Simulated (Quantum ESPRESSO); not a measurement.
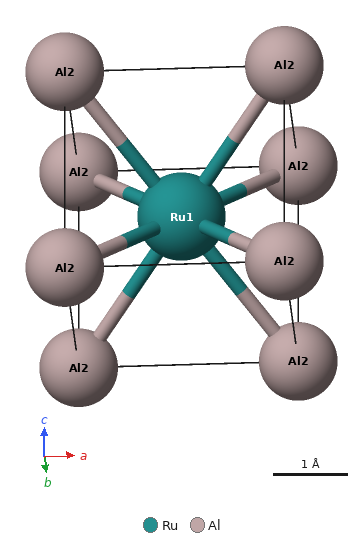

**Figure 1.** The input geometry (ball-and-stick view of the cell of the calculation, seen at an oblique angle; atoms are numbered from 1 in the order of the input).

AlRu: relaxation of cell and atoms (part 1 of 4)

- system: AlRu (Pm-3m, 2 atoms in the cell)
- method: Kohn-Sham DFT of a periodic cell, AM05, spin-orbit coupling, PseudoDojo 0.4 FR PBE standard, no spin polarisation (Quantum ESPRESSO 7.5)

The structure derives from an entry of the Crystallography Open Database.

Input file
```
&CONTROL
  calculation = 'vc-relax'
  prefix = 'pwscf'
  outdir = './tmp'
  pseudo_dir = './pseudo'
  tprnfor = .true.
  tstress = .true.
  disk_io = 'low'
  nstep = 40
  forc_conv_thr = 0.0004
  etot_conv_thr = 1d-05
/
&SYSTEM
  ibrav = 0
  nat = 2
  ntyp = 2
  ecutwfc = 84
  nbnd = 32
  input_dft = 'XC-000I-000I-120L-135L-000I-000I'
  occupations = 'smearing'
  smearing = 'mv'
  degauss = 0.01469973
  noncolin = .true.
  lspinorb = .true.
/
&ELECTRONS
  conv_thr = 4d-10
  electron_maxstep = 120
  mixing_beta = 0.5
/
&IONS
  ion_dynamics = 'bfgs'
/
&CELL
  cell_dynamics = 'bfgs'
  press = 0
  press_conv_thr = 0.3
/
ATOMIC_SPECIES
Ru   101.0700 Ru.upf
Al    26.9815 Al.upf
CELL_PARAMETERS bohr
   5.6533046744    0.0000000000    0.0000000000
   0.0000000000    5.6533046744    0.0000000000
   0.0000000000    0.0000000000    5.6533046744
ATOMIC_POSITIONS bohr
Ru     2.8266523372    2.8266523372    2.8266523372
Al     0.0000000000    0.0000000000    0.0000000000
K_POINTS automatic
6 6 6 0 0 0
```

Run on 1 thread of Arm Neoverse V2, 24 GiB of memory available, shared host.

Run as:
```bash
OMP_NUM_THREADS=1 pw.x -in pw.in > pw.out
```

Log
```
This program is part of the open-source Quantum ESPRESSO suite
     for quantum simulation of materials; please cite
         "P. Giannozzi et al., J. Phys.:Condens. Matter 21 395502 (2009);
         "P. Giannozzi et al., J. Phys.:Condens. Matter 29 465901 (2017);
         "P. Giannozzi et al., J. Chem. Phys. 152 154105 (2020);
          URL
     in publications or presentations arising from this work. More details at

     IMPORTANT: XC functional enforced from input :
     Exchange-correlation= XC-000I-000I-120L-135L-000I-000I
                           (   0   0 120 135   0   0   0)
     Any further DFT definition will be discarded
     Please, verify this is what you really want

     Message from routine setup:
     using ibrav=0 with symmetry is DISCOURAGED, use correct ibrav instead

     G-vector sticks info
     --------------------
     sticks:   dense  smooth     PW     G-vecs:    dense   smooth      PW
     Sum         861     861    261                18853    18853    3191

     Using Slab Decomposition

     bravais-lattice index     =            0
     lattice parameter (alat)  =       5.6533  a.u.
     unit-cell volume          =     180.6788 (a.u.)^3
     number of atoms/cell      =            2
     number of atomic types    =            2
     number of electrons       =        19.00
     number of Kohn-Sham states=           32
     kinetic-energy cutoff     =      84.0000  Ry
     charge density cutoff     =     336.0000  Ry
     scf convergence threshold =      4.0E-10
     mixing beta               =       0.5000
     number of iterations used =            8  plain     mixing
     energy convergence thresh.=      1.0E-05
     force convergence thresh. =      4.0E-04
     press convergence thresh. =      3.0E-01
     Exchange-correlation= XC-000I-000I-120L-135L-000I-000I
                           (   0   0 120 135   0   0   0)
     nstep                     =           40

     Non magnetic calculation with spin-orbit

     celldm(1)=   5.653305  celldm(2)=   0.000000  celldm(3)=   0.000000
     celldm(4)=   0.000000  celldm(5)=   0.000000  celldm(6)=   0.000000

     crystal axes: (cart. coord. in units of alat)
               a(1) = (   1.000000   0.000000   0.000000 )
               a(2) = (   0.000000   1.000000   0.000000 )
               a(3) = (   0.000000   0.000000   1.000000 )

     reciprocal axes: (cart. coord. in units 2 pi/alat)
               b(1) = (  1.000000  0.000000  0.000000 )
               b(2) = (  0.000000  1.000000  0.000000 )
               b(3) = (  0.000000  0.000000  1.000000 )

     PseudoPot. # 1 for Ru read from file:
     Ru.upf
     Pseudo is Norm-conserving + core correction, Zval = 16.0
     Generated using ONCVPSP code by D. R. Hamann
     Using radial grid of 1584 points, 10 beta functions with:
                l(1) =   0
                l(2) =   0
                l(3) =   1
                l(4) =   1
                l(5) =   1
                l(6) =   1
                l(7) =   2
                l(8) =   2
                l(9) =   2
               l(10) =   2

     PseudoPot. # 2 for Al read from file:
     Al.upf
     Pseudo is Norm-conserving + core correction, Zval =  3.0
     Generated using ONCVPSP code by D. R. Hamann
     Using radial grid of 1876 points, 10 beta functions with:
                l(1) =   0
                l(2) =   0
                l(3) =   1
                l(4) =   1
                l(5) =   1
                l(6) =   1
                l(7) =   2
                l(8) =   2
                l(9) =   2
               l(10) =   2

     atomic species   valence    mass     pseudopotential
     Ru               16.00   101.07000     Ru( 1.00)
     Al                3.00    26.98150     Al( 1.00)

     48 Sym. Ops., with inversion, found

   Cartesian axes

     site n.     atom                  positions (alat units)
         1        Ru     tau(   1) = (   0.5000000   0.5000000   0.5000000  )
         2        Al     tau(   2) = (   0.0000000   0.0000000   0.0000000  )

     number of k points=    20  Marzari-Vanderbilt smearing, width (Ry)=  0.0147
                       cart. coord. in units 2pi/alat
        k(    1) = (   0.0000000   0.0000000   0.0000000), wk =   0.0046296
        k(    2) = (   0.0000000   0.0000000   0.1666667), wk =   0.0277778
        k(    3) = (   0.0000000   0.0000000   0.3333333), wk =   0.0277778
        k(    4) = (   0.0000000   0.0000000  -0.5000000), wk =   0.0138889
        k(    5) = (   0.0000000   0.1666667   0.1666667), wk =   0.0555556
        k(    6) = (   0.0000000   0.1666667   0.3333333), wk =   0.1111111
        k(    7) = (   0.0000000   0.1666667  -0.5000000), wk =   0.0555556
        k(    8) = (   0.0000000   0.3333333   0.3333333), wk =   0.0555556
        k(    9) = (   0.0000000   0.3333333  -0.5000000), wk =   0.0555556
        k(   10) = (   0.0000000  -0.5000000  -0.5000000), wk =   0.0138889
        k(   11) = (   0.1666667   0.1666667   0.1666667), wk =   0.0370370
        k(   12) = (   0.1666667   0.1666667   0.3333333), wk =   0.1111111
        k(   13) = (   0.1666667   0.1666667  -0.5000000), wk =   0.0555556
        k(   14) = (   0.1666667   0.3333333   0.3333333), wk =   0.1111111
        k(   15) = (   0.1666667   0.3333333  -0.5000000), wk =   0.1111111
        k(   16) = (   0.1666667  -0.5000000  -0.5000000), wk =   0.0277778
        k(   17) = (   0.3333333   0.3333333   0.3333333), wk =   0.0370370
        k(   18) = (   0.3333333   0.3333333  -0.5000000), wk =   0.0555556
        k(   19) = (   0.3333333  -0.5000000  -0.5000000), wk =   0.0277778
        k(   20) = (  -0.5000000  -0.5000000  -0.5000000), wk =   0.0046296

     Dense  grid:    18853 G-vectors     FFT dimensions: (  36,  36,  36)

     WARNING: libxc functional with ID  120 depends
      on external parameters: check the user_guide of
      QE if you need to modify them or to check their
      default values.

     WARNING: libxc functional with ID  135 depends
      on external parameters: check the user_guide of
      QE if you need to modify them or to check their
      default values.

     Initial potential from superposition of free atoms

     starting charge      18.9968, renormalised to      19.0000
     Starting wfcs are   28 randomized atomic wfcs +    4 random wfcs

     Self-consistent Calculation

     iteration #  1     ecut=    84.00 Ry     beta= 0.50
     Davidson diagonalization with overlap
     ethr =  1.00E-02,  avg # of iterations =  4.1

     total energy              =    -206.39449975 Ry
     estimated scf accuracy    <       0.23621568 Ry

     iteration #  2     ecut=    84.00 Ry     beta= 0.50
     Davidson diagonalization with overlap
     ethr =  1.24E-03,  avg # of iterations =  2.0

     total energy              =    -206.44890028 Ry
     estimated scf accuracy    <       0.19203212 Ry

     iteration #  3     ecut=    84.00 Ry     beta= 0.50
     Davidson diagonalization with overlap
     ethr =  1.01E-03,  avg # of iterations =  1.6

     total energy              =    -206.48318670 Ry
     estimated scf accuracy    <       0.00310865 Ry

     iteration #  4     ecut=    84.00 Ry     beta= 0.50
     Davidson diagonalization with overlap
     ethr =  1.64E-05,  avg # of iterations =  4.0

     total energy              =    -206.48364677 Ry
     estimated scf accuracy    <       0.00002306 Ry

     iteration #  5     ecut=    84.00 Ry     beta= 0.50
     Davidson diagonalization with overlap
     ethr =  1.21E-07,  avg # of iterations =  3.3

     total energy              =    -206.48365315 Ry
     estimated scf accuracy    <       0.00000171 Ry

     iteration #  6     ecut=    84.00 Ry     beta= 0.50
     Davidson diagonalization with overlap
     ethr =  9.01E-09,  avg # of iterations =  1.9

     total energy              =    -206.48365335 Ry
     estimated scf accuracy    <       0.00000004 Ry

     iteration #  7     ecut=    84.00 Ry     beta= 0.50
     Davidson diagonalization with overlap
     ethr =  2.05E-10,  avg # of iterations =  3.4

     total energy              =    -206.48365337 Ry
     estimated scf accuracy    <          3.8E-09 Ry

     iteration #  8     ecut=    84.00 Ry     beta= 0.50
     Davidson diagonalization with overlap
     ethr =  2.02E-11,  avg # of iterations =  1.9

     End of self-consistent calculation

          k = 0.0000 0.0000 0.0000 (  2373 PWs)   bands (ev):

   -55.6053 -55.6053 -27.9143 -27.9143 -24.5253 -24.5253 -24.5253 -24.5253
     6.4005   6.4005  12.4960  12.4960  12.4960  12.4960  16.2174  16.2174
    16.2174  16.2174  16.4325  16.4325  21.9929  21.9929  22.2833  22.2833
    22.2833  22.2833  27.0565  27.0565  27.0565  27.0565  31.1861  31.1861

          k = 0.0000 0.0000 0.1667 (  2345 PWs)   bands (ev):

   -55.6014 -55.6014 -27.9267 -27.9267 -24.5625 -24.5625 -24.5203 -24.5203
     6.9248   6.9248  12.6261  12.6261  12.6754  12.6754  15.6507  15.6507
    15.7705  15.7705  16.3667  16.3667  20.3094  20.3094  23.0647  23.0647
    23.2600  23.2600  26.0216  26.0216  28.3480  28.3480  32.9356  32.9356

          k = 0.0000 0.0000 0.3333 (  2340 PWs)   bands (ev):

   -55.5934 -55.5934 -27.9524 -27.9524 -24.6348 -24.6348 -24.5103 -24.5103
     8.3734   8.3734  12.2069  12.2069  13.0737  13.0737  14.7858  14.7858
    14.9077  14.9077  16.4834  16.4834  18.5800  18.5800  24.3022  24.3022
    25.1518  25.1518  25.3526  25.3526  29.2069  29.2069  31.0087  31.0117

          k = 0.0000 0.0000-0.5000 (  2360 PWs)   bands (ev):

   -55.5894 -55.5894 -27.9657 -27.9657 -24.6699 -24.6699 -24.5053 -24.5053
    10.2226  10.2226  10.5944  10.5944  13.2974  13.2974  14.4308  14.4308
    14.5515  14.5515  16.5479  16.5479  18.3983  18.3983  23.5341  23.5341
    27.0178  27.0178  27.2537  27.2537  28.8042  28.8042  28.8982  28.8982

          k = 0.0000 0.1667 0.1667 (  2347 PWs)   bands (ev):

   -55.5974 -55.5974 -27.9386 -27.9386 -24.5783 -24.5783 -24.5360 -24.5360
     7.4251   7.4251  12.7650  12.7650  12.8826  12.8826  15.0782  15.0782
    15.6812  15.6812  15.9439  15.9439  20.6700  20.6700  21.5497  21.5497
    24.0904  24.0904  26.2961  26.2961  29.4672  29.4672  32.3407  32.3407

          k = 0.0000 0.1667 0.3333 (  2349 PWs)   bands (ev):

   -55.5895 -55.5895 -27.9634 -27.9634 -24.6425 -24.6425 -24.5328 -24.5328
     8.7838   8.7838  12.3037  12.3037  13.3017  13.3017  14.5368  14.5368
    14.9519  14.9519  15.9936  15.9936  18.8575  18.8575  22.8074  22.8074
    25.2368  25.2368  26.0775  26.0775  29.4008  29.4008  30.8606  30.8606

          k = 0.0000 0.1667-0.5000 (  2354 PWs)   bands (ev):

   -55.5856 -55.5856 -27.9762 -27.9762 -24.6765 -24.6765 -24.5284 -24.5284
    10.4797  10.4797  10.7852  10.7852  13.5820  13.5820  14.4317  14.4317
    14.6113  14.6113  16.0708  16.0708  18.3434  18.3434  23.6913  23.6913
    24.9594  24.9594  27.4245  27.4245  28.2871  28.2871  28.4144  28.4144

          k = 0.0000 0.3333 0.3333 (  2344 PWs)   bands (ev):

   -55.5817 -55.5817 -27.9862 -27.9862 -24.6790 -24.6790 -24.5549 -24.5549
     9.6927   9.6927  12.2246  12.2246  13.8982  13.8982  14.4461  14.4461
    15.0754  15.0754  15.2669  15.2669  18.6520  18.6520  21.6056  21.6056
    24.3804  24.3804  27.1311  27.1311  28.6381  28.6381  30.9417  30.9418

          k = 0.0000 0.3333-0.5000 (  2332 PWs)   bands (ev):

   -55.5778 -55.5778 -27.9980 -27.9980 -24.7052 -24.7052 -24.5570 -24.5570
    10.2000  10.2000  12.1250  12.1250  14.2442  14.2442  14.5719  14.5719
    14.8161  14.8161  15.2860  15.2860  18.0426  18.0426  22.3546  22.3546
    22.9651  22.9651  27.2313  27.2313  28.3413  28.3413  31.4581  31.4581

          k = 0.0000-0.5000-0.5000 (  2360 PWs)   bands (ev):

   -55.5739 -55.5739 -28.0093 -28.0093 -24.7269 -24.7269 -24.5629 -24.5629
    10.0429  10.0429  13.0011  13.0011  14.5974  14.5974  14.8032  14.8032
    14.8763  14.8763  14.9884  14.9884  17.6373  17.6373  21.4065  21.4065
    22.3723  22.3723  26.7344  26.7344  30.4941  30.4941  30.6501  30.6501

          k = 0.1667 0.1667 0.1667 (  2340 PWs)   bands (ev):

   -55.5935 -55.5935 -27.9501 -27.9501 -24.5746 -24.5746 -24.5707 -24.5707
     7.8982   7.8982  13.0042  13.0042  13.0275  13.0275  15.0156  15.0156
    15.2637  15.2637  15.3195  15.3195  21.5772  21.5772  21.6107  21.6107
    22.4061  22.4061  28.5678  28.5678  28.6074  28.6074  30.9832  30.9832

          k = 0.1667 0.1667 0.3333 (  2346 PWs)   bands (ev):

   -55.5856 -55.5856 -27.9740 -27.9740 -24.6438 -24.6438 -24.5614 -24.5614
     9.1562   9.1562  12.5678  12.5678  13.3101  13.3101  14.2973  14.2973
    15.0884  15.0884  15.4569  15.4569  19.3737  19.3737  23.1959  23.1959
    23.5132  23.5132  26.9716  26.9716  27.9119  27.9119  31.6529  31.6548

          k = 0.1667 0.1667-0.5000 (  2350 PWs)   bands (ev):

   -55.5817 -55.5817 -27.9864 -27.9864 -24.6784 -24.6784 -24.5559 -24.5559
    10.5074  10.5074  11.3066  11.3066  13.4845  13.4845  13.9034  13.9034
    15.5145  15.5145  15.6755  15.6755  18.4126  18.4126  24.0289  24.0289
    24.9493  24.9493  25.7500  25.7500  26.2179  26.2179  30.9517  30.9522

          k = 0.1667 0.3333 0.3333 (  2348 PWs)   bands (ev):

   -55.5779 -55.5779 -27.9962 -27.9962 -24.6727 -24.6727 -24.5905 -24.5905
     9.9701   9.9701  12.5392  12.5392  13.2735  13.2735  14.2895  14.2895
    15.3001  15.3001  15.4510  15.4510  19.5267  19.5267  21.7016  21.7016
    24.2677  24.2677  24.9311  24.9311  28.6003  28.6003  29.5482  29.5482

          k = 0.1667 0.3333-0.5000 (  2338 PWs)   bands (ev):

   -55.5740 -55.5740 -28.0078 -28.0078 -24.6996 -24.6996 -24.5916 -24.5916
    10.4323  10.4323  12.4002  12.4002  13.0521  13.0521  14.1981  14.1981
    15.4922  15.4922  16.5316  16.5316  18.3328  18.3328  22.5123  22.5123
    22.8632  22.8632  25.0263  25.0263  27.8418  27.8418  29.3461  29.3461

          k = 0.1667-0.5000-0.5000 (  2356 PWs)   bands (ev):

   -55.5701 -55.5701 -28.0189 -28.0189 -24.7204 -24.7204 -24.5983 -24.5983
    10.3275  10.3275  12.9866  12.9866  13.1011  13.1011  13.7946  13.7946
    16.7960  16.7960  17.0086  17.0086  17.6649  17.6649  21.3730  21.3730
    21.5983  21.5983  25.4243  25.4243  28.5769  28.5769  28.7397  28.7397

          k = 0.3333 0.3333 0.3333 (  2365 PWs)   bands (ev):

   -55.5702 -55.5702 -28.0172 -28.0172 -24.6615 -24.6615 -24.6585 -24.6585
    10.5632  10.5632  12.3414  12.3414  12.4215  12.4215  15.4710  15.4710
    15.6671  15.6671  15.8564  15.8564  21.2830  21.2830  21.3682  21.3682
    21.3687  21.3687  25.9390  25.9390  26.4839  26.4839  26.6035  26.6035

          k = 0.3333 0.3333-0.5000 (  2364 PWs)   bands (ev):

   -55.5663 -55.5663 -28.0281 -28.0281 -24.6938 -24.6938 -24.6537 -24.6537
    10.8993  10.8993  12.0130  12.0130  12.1354  12.1354  15.6495  15.6495
    15.9074  15.9074  18.1694  18.1694  18.7749  18.7749  20.7612  20.7612
    23.0263  23.0263  24.5026  24.5026  25.3826  25.3826  27.2726  27.2726

          k = 0.3333-0.5000-0.5000 (  2360 PWs)   bands (ev):

   -55.5625 -55.5625 -28.0387 -28.0387 -24.7074 -24.7074 -24.6673 -24.6673
    11.0088  11.0088  11.8242  11.8242  11.8969  11.8969  15.8815  15.8815
    17.7027  17.7027  18.8543  18.8543  19.1468  19.1468  19.7154  19.7154
    21.0262  21.0262  24.7435  24.7435  25.9844  25.9844  26.1308  26.1308

          k =-0.5000-0.5000-0.5000 (  2320 PWs)   bands (ev):

   -55.5586 -55.5586 -28.0490 -28.0490 -24.7009 -24.7009 -24.7009 -24.7009
    11.4130  11.4130  11.4130  11.4130  11.4982  11.4982  17.7290  17.7290
    17.7290  17.7290  18.7206  18.7206  19.8465  19.8465  20.3825  20.3825
    20.3825  20.3825  24.5994  24.5994  24.5994  24.5994  24.7502  24.7502

     the Fermi energy is    16.0069 ev

!    total energy              =    -206.48365337 Ry
     estimated scf accuracy    <          1.5E-10 Ry
     smearing contrib. (-TS)   =       0.00019430 Ry
     internal energy E=F+TS    =    -206.48384767 Ry

     The total energy is F=E-TS. E is the sum of the following terms:
     one-electron contribution =     -69.10094224 Ry
     hartree contribution      =      45.31631895 Ry
     xc contribution           =     -36.08238114 Ry
     ewald contribution        =    -146.61684323 Ry

     convergence has been achieved in   8 iterations

     Forces acting on atoms (cartesian axes, Ry/au):

     atom    1 type  1   force =     0.00000000    0.00000000    0.00000000
     atom    2 type  2   force =     0.00000000    0.00000000    0.00000000

     Total force =     0.000000     Total SCF correction =     0.000000

     Computing stress (Cartesian axis) and pressure

          total   stress  (Ry/bohr**3)                   (kbar)     P=      -35.35
  -0.00024030   0.00000000   0.00000000          -35.35        0.00        0.00
   0.00000000  -0.00024030   0.00000000            0.00      -35.35        0.00
   0.00000000   0.00000000  -0.00024030            0.00        0.00      -35.35

     BFGS Geometry Optimization
     Energy error            =      7.9E-04 Ry
     Gradient error          =      0.0E+00 Ry/Bohr
     Cell gradient error     =      3.5E+01 kbar

     number of scf cycles    =   1
     number of bfgs steps    =   0

     enthalpy           new  =    -206.4836533730 Ry

     new trust radius        =       0.0161499124 bohr
     new conv_thr            =       0.0000000004 Ry

     new unit-cell volume =    177.44208 a.u.^3 (    26.29420 Ang^3 )
     density =      8.08674 g/cm^3

CELL_PARAMETERS (bohr)
   5.619343009   0.000000000   0.000000000
   0.000000000   5.619343009   0.000000000
   0.000000000   0.000000000   5.619343009

ATOMIC_POSITIONS (bohr)
Ru               2.8096715044        2.8096715044        2.8096715044
Al               0.0000000000        0.0000000000        0.0000000000

     NEW-OLD atomic charge density approx. for the potential
     New effective cutoffs (rho, wfc):  340.06   85.02

     Self-consistent Calculation

     iteration #  1     ecut=    84.00 Ry     beta= 0.50
     Davidson diagonalization with overlap
     ethr =  1.00E-06,  avg # of iterations =  3.2

     Threshold (ethr) on eigenvalues was too large:
     Diagonalizing with lowered threshold

     Davidson diagonalization with overlap
     ethr =  7.57E-08,  avg # of iterations =  1.9

     total energy              =    -206.48400587 Ry
     estimated scf accuracy    <       0.00001439 Ry

     iteration #  2     ecut=    84.00 Ry     beta= 0.50
     Davidson diagonalization with overlap
     ethr =  7.57E-08,  avg # of iterations =  1.6

     total energy              =    -206.48400715 Ry
     estimated scf accuracy    <       0.00000581 Ry

     iteration #  3     ecut=    84.00 Ry     beta= 0.50
     Davidson diagonalization with overlap
     ethr =  3.06E-08,  avg # of iterations =  1.9

     total energy              =    -206.48400829 Ry
     estimated scf accuracy    <       0.00000086 Ry
```

Time and hardware: the AM05 cell relaxation with spin-orbit coupling behind this (2 atoms in its input) took 2.1 min (wall time) on one thread of Arm Neoverse V2. The machine was shared, so the time is rough.
